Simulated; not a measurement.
## Single-point calculation, with input and output: Ti$_{2}$O$_{4}$ (charge +1)

- system: Ti$_{2}$O$_{4}$, charge +1, multiplicity 2
- method: UKS PBE-D4/def2-SVP

The geometry comes from this level: r2SCAN-D4/def2-SVP.

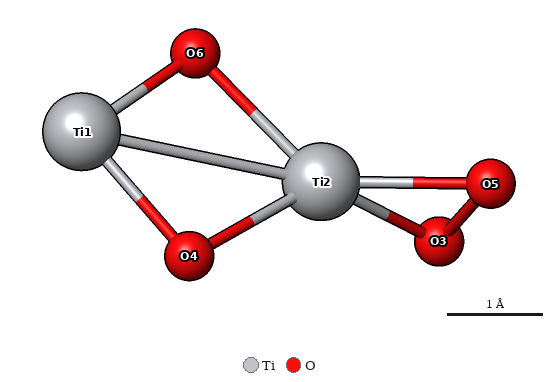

Fig. 1: The input geometry (ball-and-stick view, seen at a tilt; atoms are numbered from 1 in the order of the input). Sticks mark near contacts. Bond lengths as drawn: O–O 1.43 Å, O–Ti 1.74 to 1.90 Å and Ti–Ti 2.71 Å.

**The input**
```yaml
crystal:
  periodic: [false, false, false]
  atoms:
    - {symbol: Ti, position_ang: [-1.316628, 1.907350, -0.027696]}
    - {symbol: Ti, position_ang: [0.221049, -0.325105, 0.011605]}
    - {symbol: O, position_ang: [1.361997, -1.523861, -0.653357]}
    - {symbol: O, position_ang: [-1.536298, 0.228470, -0.432217]}
    - {symbol: O, position_ang: [0.947249, -1.810448, 0.686173]}
    - {symbol: O, position_ang: [0.322622, 1.523585, 0.415492]}
basis:
  gaussian: {orbitals: def2-SVP, initial_orbitals: start.molden}
total_charge: 1
magnetization: {spin_polarized: true, initial_magnetization: 1}
hamiltonian: {xc: pbe, dispersion: d4}
output: {orbitals: {seedname: orbitals}}
```

Hardware: 4 threads of Arm Neoverse V2, 23 GiB of memory available, shared host.

Launched with:
```bash
dft run in.yaml --threads 4 --pin off --events-out ev --progress --plain --max-ram 4787MiB
```

**Log**
```
Functional definition: PBE
  name "PBE"
  cite "Perdew, Burke & Ernzerhof, Phys. Rev. Lett. 77, 3865 (1996) doi:10.1103/PhysRevLett.77.3865"
  parent pbe
  parameter kappa = 0.804
  parameter beta = 0.06672455060314922
  exchange = pbe_x(kappa = kappa, mu = beta*pi^2/3)
  correlation = pbe_c(beta = beta)
1332 factors; their error is unknown
mean field evaluation 1: about -54323.1288 eV, gradient 8.4e1 eV
mean field evaluation 2: about -54344.0103 eV, gradient 3.1e1 eV
mean field evaluation 4: about -54375.6782 eV, gradient 1.4e1 eV
mean field evaluation 8: about -54383.3117 eV, gradient 8.6e-1 eV
mean field evaluation 16: about -54337.6794 eV, gradient 1.0e2 eV
mean field evaluation 32: about -54383.2090 eV, gradient 1.0e0 eV
mean field -54383.31587667 eV, -1998.5499961321 hartree, gradient 1.6e-5 eV, S^2 0.755875; 9 other end points of the search recorded, 0 dependent functions left out
reference -54383.31599746 eV, -1998.5500005710 hartree; 38, 37 occupied and 80, 81 virtual orbitals, 1332 factors
Total energy: -54383.49058845 eV, -1998.5564166716 hartree
```

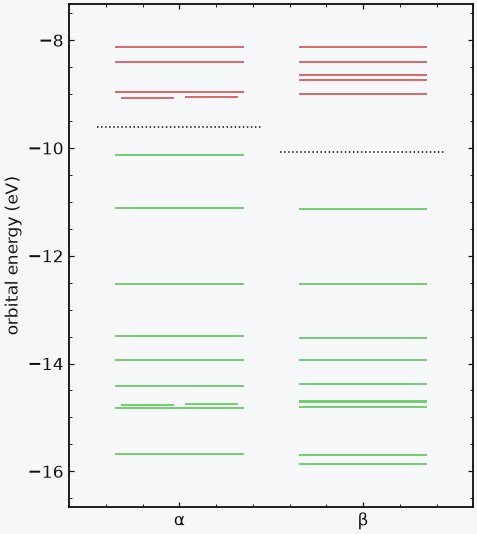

Fig. 2: Orbital energies near the frontier for α and β spins; the dotted line parts filled from empty levels, and levels within 0.02 eV of each other stand side by side. α: highest filled −10.14 eV, lowest empty −9.07 eV, 1.07 eV apart; β: highest filled −11.13 eV, lowest empty −9.01 eV, 2.12 eV apart.

**Results in brief**

| quantity | value |
| --- | --- |
| outcome | converged |
| total energy | −54383.4906 eV |
| mean-field energy | −54383.3160 eV |
| dispersion energy | −0.1746 eV |
| ⟨S²⟩ | 0.756 |
| SCF solution under orbital rotations | stable |
| HOMO (either spin) | −10.14 eV |
| LUMO (either spin) | −9.07 eV |
| wall time | 10 s (CPU time 36 s) |
| peak memory | 0.28 GiB |
